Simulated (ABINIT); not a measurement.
Rpa calculation, with input and output: Si (part 1 of 4)

The run: rpa calculation of Si (4 atoms in the cell). Method and program: Kohn-Sham DFT of a periodic cell, LDA, HGH LDA, RPA, no spin polarisation (ABINIT 10.8.3).

The structure derives from a Materials Project entry. The geometry was changed: volume scaled by 0.92.

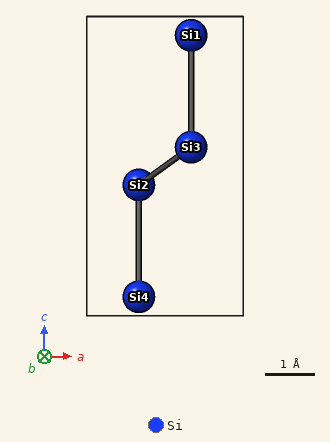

**Figure 1.** The structure as given in the input (ball-and-stick view of the cell of the calculation, along the b axis; atoms are numbered from 1 in the order of the input). An atom can appear more than once, as a periodic image.

### Input file
```
# Datasets
ndtset 5

# Pseudopotentials
pp_dirpath "./"
pseudos "Si.hgh"

# Structure
acell 3*1.0 Angstrom
rprim
     3.7262965518     0.0000000000     0.0000000000
    -1.8631482759     3.2270674759     0.0000000000
     0.0000000000     0.0000000000     6.1590373981
ntypat 1
znucl 14
natom 4
typat 1 1 1 1
chkprim 0
chksymtnons 0
tolsym 1.0e-6
xred
            2/3            1/3   0.9369905000
            1/3            2/3   0.4369905000
            2/3            1/3   0.5630095000
            1/3            2/3   0.0630095000

# Plane-wave basis
ecut 18.0

# k points
kptopt 1
ngkpt 4 4 2
nshiftk 1
shiftk 0.0 0.0 0.0
istwfk *1

# Exchange and correlation
ixc 7

# Bands and occupations
occopt 1

# SCF cycle
nstep 80
diemac 6.0

# Output
iomode 3
prteig 0
prtebands 0

# Dataset 1: ground state
nband1 8
tolvrs1 1.0e-12
prtden1 1
prtwf1 0

# Dataset 2: empty bands at fixed density
iscf2 -2
getden2 1
nband2 176
nbdbuf2 16
tolwfr2 1.0e-12
nstep2 120
prtden2 0

# Dataset 3: screening
optdriver3 3
getwfk3 2
nband3 74
ecuteps3 3.9
ecutwfn3 16.0
inclvkb3 2
gwcalctyp3 1
gwrpacorr3 1
nfreqim3 12

# Dataset 4: screening
optdriver4 3
getwfk4 2
nband4 114
ecuteps4 5.2
ecutwfn4 16.0
inclvkb4 2
gwcalctyp4 1
gwrpacorr4 1
nfreqim4 12

# Dataset 5: screening
optdriver5 3
getwfk5 2
nband5 160
ecuteps5 6.5
ecutwfn5 16.0
inclvkb5 2
gwcalctyp5 1
gwrpacorr5 1
nfreqim5 12
```

Run as:
```bash
abinit run.abi > log 2>&1
```

### Output
```
.Version 10.8.3 of ABINIT
 DATASET    1 : space group P6_3/m m c (#194); Bravais hP (primitive hexag.)
================================================================================
 Values of the parameters that define the memory need for DATASET  1.
     intxc =       0    ionmov =       0      iscf =       7    lmnmax =       3
     lnmax =       3     mgfft =      48  mpssoang =       2    mqgrid =    3001
     natom =       4  nloc_mem =       1    nspden =       1   nspinor =       1
    nsppol =       1      nsym =      24    n1xccc =       0    ntypat =       1
    occopt =       1   xclevel =       1
       mpw =        1846          nfft =       43200          nkpt =           8
================================================================================
================================================================================

 DATASET    2 : space group P6_3/m m c (#194); Bravais hP (primitive hexag.)
================================================================================
 Values of the parameters that define the memory need for DATASET  2.
     intxc =       0    ionmov =       0      iscf =      -2    lmnmax =       3
     lnmax =       3     mgfft =      48  mpssoang =       2    mqgrid =    3001
     natom =       4  nloc_mem =       1    nspden =       1   nspinor =       1
    nsppol =       1      nsym =      24    n1xccc =       0    ntypat =       1
    occopt =       1   xclevel =       1
       mpw =        1846          nfft =       43200          nkpt =           8
================================================================================
================================================================================

 DATASET    3 : space group P6_3/m m c (#194); Bravais hP (primitive hexag.)
================================================================================
 Values of the parameters that define the memory need for DATASET  3.
     intxc =       0    ionmov =       0      iscf =       7    lmnmax =       3
     lnmax =       3     mgfft =      45  mpssoang =       2    mqgrid =    3001
     natom =       4  nloc_mem =       1    nspden =       1   nspinor =       1
    nsppol =       1      nsym =      24    n1xccc =       0    ntypat =       1
    occopt =       1   xclevel =       1
       mpw =        1548          nfft =       32805          nkpt =           8
================================================================================
================================================================================

 DATASET    4 : space group P6_3/m m c (#194); Bravais hP (primitive hexag.)
================================================================================
 Values of the parameters that define the memory need for DATASET  4.
     intxc =       0    ionmov =       0      iscf =       7    lmnmax =       3
     lnmax =       3     mgfft =      45  mpssoang =       2    mqgrid =    3001
     natom =       4  nloc_mem =       1    nspden =       1   nspinor =       1
    nsppol =       1      nsym =      24    n1xccc =       0    ntypat =       1
    occopt =       1   xclevel =       1
       mpw =        1548          nfft =       32805          nkpt =           8
================================================================================
================================================================================

 DATASET    5 : space group P6_3/m m c (#194); Bravais hP (primitive hexag.)
================================================================================
 Values of the parameters that define the memory need for DATASET  5.
     intxc =       0    ionmov =       0      iscf =       7    lmnmax =       3
     lnmax =       3     mgfft =      45  mpssoang =       2    mqgrid =    3001
     natom =       4  nloc_mem =       1    nspden =       1   nspinor =       1
    nsppol =       1      nsym =      24    n1xccc =       0    ntypat =       1
    occopt =       1   xclevel =       1
       mpw =        1548          nfft =       32805          nkpt =           8
================================================================================
================================================================================

--------------------------------------------------------------------------------
------------- Echo of variables that govern the present computation ------------
--------------------------------------------------------------------------------
 -outvars: echo values of preprocessed input variables --------
            acell      1.8897261259E+00  1.8897261259E+00  1.8897261259E+00 Bohr
              amu      2.80855000E+01
          chkprim           0
      chksymtnons           0
           diemac      6.00000000E+00
             ecut1     1.80000000E+01 Hartree
             ecut2     1.80000000E+01 Hartree
             ecut3     1.60000000E+01 Hartree
             ecut4     1.60000000E+01 Hartree
             ecut5     1.60000000E+01 Hartree
          ecuteps1     0.00000000E+00 Hartree
          ecuteps2     0.00000000E+00 Hartree
          ecuteps3     3.90000000E+00 Hartree
          ecuteps4     5.20000000E+00 Hartree
          ecuteps5     6.50000000E+00 Hartree
          ecutwfn1     0.00000000E+00 Hartree
          ecutwfn2     0.00000000E+00 Hartree
          ecutwfn3     1.60000000E+01 Hartree
          ecutwfn4     1.60000000E+01 Hartree
          ecutwfn5     1.60000000E+01 Hartree
           getden1          0
           getden2          1
           getden3          0
           getden4          0
           getden5          0
           getwfk1          0
           getwfk2          0
           getwfk3          2
           getwfk4          2
           getwfk5          2
        gwcalctyp1          0
        gwcalctyp2          0
        gwcalctyp3          1
        gwcalctyp4          1
        gwcalctyp5          1
        gwrpacorr1          0
        gwrpacorr2          0
        gwrpacorr3          1
        gwrpacorr4          1
        gwrpacorr5          1
             iscf1          7
             iscf2         -2
             iscf3          7
             iscf4          7
             iscf5          7
              ixc           7
           jdtset        1    2    3    4    5
         kptrlatt        4    0    0      0    4    0      0    0    2
          kptrlen      2.32777878E+01
            natom           4
            nband1          8
            nband2        176
            nband3         74
            nband4        114
            nband5        160
           nbdbuf1          0
           nbdbuf2         16
           nbdbuf3          0
           nbdbuf4          0
           nbdbuf5          0
           ndtset           5
          nfreqim1         -1
          nfreqim2         -1
          nfreqim3         12
          nfreqim4         12
          nfreqim5         12
            ngfft1         30      30      48
            ngfft2         30      30      48
            ngfft3         27      27      45
            ngfft4         27      27      45
            ngfft5         27      27      45
             nkpt           8
           npweps1          0
           npweps2          0
           npweps3        185
           npweps4        287
           npweps5        379
            nstep1         80
            nstep2        120
            nstep3         80
            nstep4         80
            nstep5         80
             nsym          24
           ntypat           1
        optdriver1          0
        optdriver2          0
        optdriver3          3
        optdriver4          3
        optdriver5          3
           prtden1          1
           prtden2          0
           prtden3          1
           prtden4          1
           prtden5          1
        prtebands           0
           prteig           0
            prtwf1          0
            prtwf2          1
            prtwf3          1
            prtwf4          1
            prtwf5          1
            rprim      3.7262965518E+00  0.0000000000E+00  0.0000000000E+00
                      -1.8631482759E+00  3.2270674759E+00  0.0000000000E+00
                       0.0000000000E+00  0.0000000000E+00  6.1590373981E+00
          spgroup         194
           tolsym      1.00000000E-06
           tolvrs1     1.00000000E-12
           tolvrs2     0.00000000E+00
           tolvrs3     0.00000000E+00
           tolvrs4     0.00000000E+00
           tolvrs5     0.00000000E+00
           tolwfr1     0.00000000E+00
           tolwfr2     1.00000000E-12
           tolwfr3     0.00000000E+00
           tolwfr4     0.00000000E+00
           tolwfr5     0.00000000E+00
            typat      1  1  1  1
           xangst      1.8631482759E+00  1.0756891586E+00  5.7709595312E+00
                       3.7534503842E-17  2.1513783173E+00  2.6914408321E+00
                       1.8631482759E+00  1.0756891586E+00  3.4675965660E+00
                       3.7534503842E-17  2.1513783173E+00  3.8807786694E-01
            xcart      3.5208399734E+00  2.0327579064E+00  1.0905532998E+01
                       7.0929932534E-17  4.0655158129E+00  5.0860860568E+00
                       3.5208399734E+00  2.0327579064E+00  6.5528078249E+00
                       7.0929932534E-17  4.0655158129E+00  7.3336088403E-01
             xred      6.6666666667E-01  3.3333333333E-01  9.3699050000E-01
                       3.3333333333E-01  6.6666666667E-01  4.3699050000E-01
                       6.6666666667E-01  3.3333333333E-01  5.6300950000E-01
                       3.3333333333E-01  6.6666666667E-01  6.3009500000E-02
            znucl       14.00000

================================================================================

 chkinp: Checking input parameters for consistency, jdtset=   1.

 chkinp: Checking input parameters for consistency, jdtset=   2.

 chkinp: Checking input parameters for consistency, jdtset=   3.

 chkinp: Checking input parameters for consistency, jdtset=   4.

 chkinp: Checking input parameters for consistency, jdtset=   5.

================================================================================
== DATASET  1 ==================================================================

--- !DatasetInfo
iteration_state: {dtset: 1, }
dimensions: {natom: 4, nkpt: 8, mband: 8, nsppol: 1, nspinor: 1, nspden: 1, mpw: 1846, }
cutoff_energies: {ecut:  18.0, pawecutdg:  -1.0, }
electrons: {nelect:   1.60000000E+01, charge:   0.00000000E+00, occopt:   1.00000000E+00, tsmear:   1.00000000E-02, }
meta: {optdriver: 0, ionmov: 0, optcell: 0, iscf: 7, paral_kgb: 0, }
...

 Exchange-correlation functional for the present dataset will be:
  LDA: Perdew-Wang 92 LSD fit to Ceperley-Alder data - ixc=7
  J.P.Perdew and Y.Wang, PRB 45, 13244 (1992)

 Real(R)+Recip(G) space primitive vectors, cartesian coordinates (Bohr,Bohr^-1):
 R(1)=  7.0416799  0.0000000  0.0000000  G(1)=  0.1420116  0.0819904  0.0000000
 R(2)= -3.5208400  6.0982737  0.0000000  G(2)=  0.0000000  0.1639808  0.0000000
 R(3)=  0.0000000  0.0000000 11.6388939  G(3)=  0.0000000  0.0000000  0.0859188
 Unit cell volume ucvol=  4.9979845E+02 bohr^3
 Angles (23,13,12)=  9.00000000E+01  9.00000000E+01  1.20000000E+02 degrees

 getcut: wavevector=  0.0000  0.0000  0.0000  ngfft=  30  30  48
         ecut(hartree)=     18.000   => boxcut(ratio)=   2.15938

--- Pseudopotential description ------------------------------------------------
- pspini: atom type   1  psp file is ./Si.hgh
  14.00000   4.00000     10605                znucl, zion, pspdat
    3    1    1    0      2001   0.00000      pspcod,pspxc,lmax,lloc,mmax,r2well

 pspatm : COMMENT -
  the projectors are not normalized,
  so that the KB energies are not consistent with
  definition in PRB44, 8503 (1991).
  However, this does not influence the results obtained hereafter.

  -3.18497630E+02                                ecore*ucvol(ha*bohr**3)
--------------------------------------------------------------------------------

================================================================================

--- !BeginCycle
iteration_state: {dtset: 1, }
solver: {iscf: 7, nstep: 80, nline: 4, wfoptalg: 0, }
tolerances: {tolvrs: 1.00E-12, }
...

     iter   Etot(hartree)      deltaE(h)  residm     vres2
 ETOT  1  -15.839422388969    -1.584E+01 1.201E-02 5.055E+01
 ETOT  2  -15.858181040321    -1.876E-02 3.188E-05 1.093E+00
 ETOT  3  -15.858345564540    -1.645E-04 1.190E-06 2.324E-02
 ETOT  4  -15.858348509660    -2.945E-06 9.778E-08 4.266E-04
 ETOT  5  -15.858348573023    -6.336E-08 1.720E-09 4.757E-06
 ETOT  6  -15.858348573885    -8.614E-10 2.496E-10 3.750E-08
 ETOT  7  -15.858348573902    -1.712E-11 4.686E-12 1.606E-10
 ETOT  8  -15.858348573903    -7.905E-13 7.074E-13 4.090E-13

 At SCF step    8       vres2   =  4.09E-13 < tolvrs=  1.00E-12 =>converged.

 Cartesian components of stress tensor (hartree/bohr^3)
  sigma(1 1)= -2.10948117E-04  sigma(3 2)=  0.00000000E+00
  sigma(2 2)= -2.10948117E-04  sigma(3 1)=  0.00000000E+00
  sigma(3 3)= -1.68849713E-04  sigma(2 1)=  0.00000000E+00

--- !ResultsGS
iteration_state: {dtset: 1, }
comment   : Summary of ground state results
lattice_vectors:
- [  7.0416799,   0.0000000,   0.0000000, ]
- [ -3.5208400,   6.0982737,   0.0000000, ]
- [  0.0000000,   0.0000000,  11.6388939, ]
lattice_lengths: [   7.04168,    7.04168,   11.63889, ]
lattice_angles: [ 90.000,  90.000, 120.000, ] # degrees, (23, 13, 12)
lattice_volume:   4.9979845E+02
convergence: {deltae: -7.905E-13, res2:  4.090E-13, residm:  7.074E-13, diffor: null, }
etotal    :  -1.58583486E+01
entropy   :   0.00000000E+00
fermie    :   3.03736093E-01
cartesian_stress_tensor: # hartree/bohr^3
- [ -2.10948117E-04,   0.00000000E+00,   0.00000000E+00, ]
- [  0.00000000E+00,  -2.10948117E-04,   0.00000000E+00, ]
- [  0.00000000E+00,   0.00000000E+00,  -1.68849713E-04, ]
pressure_GPa:   5.7934E+00
xred      :
- [  6.6667E-01,   3.3333E-01,   9.3699E-01, Si]
- [  3.3333E-01,   6.6667E-01,   4.3699E-01, Si]
- [  6.6667E-01,   3.3333E-01,   5.6301E-01, Si]
- [  3.3333E-01,   6.6667E-01,   6.3009E-02, Si]
cartesian_forces: # hartree/bohr
- [ -9.55966915E-30,  -1.65578327E-29,   1.58939379E-03, ]
- [  9.55966915E-30,   1.65578327E-29,   1.58939379E-03, ]
- [ -9.55966915E-30,  -1.65578327E-29,  -1.58939379E-03, ]
- [  9.55966915E-30,   1.65578327E-29,  -1.58939379E-03, ]
force_length_stats: {min:   1.58939379E-03, max:   1.58939379E-03, mean:   1.58939379E-03, }
...

 Integrated electronic density in atomic spheres:
 ------------------------------------------------
 Atom  Sphere_radius  Integrated_density
    1        2.00000          1.84322712
    2        2.00000          1.84322712
    3        2.00000          1.84322712
    4        2.00000          1.84322712
================================================================================

 ----iterations are completed or convergence reached----
```

Time and hardware: the ABINIT run behind this (4 atoms in its input) took 7.9 min of wall time on one thread of Arm Neoverse V2. The host was shared with other jobs.
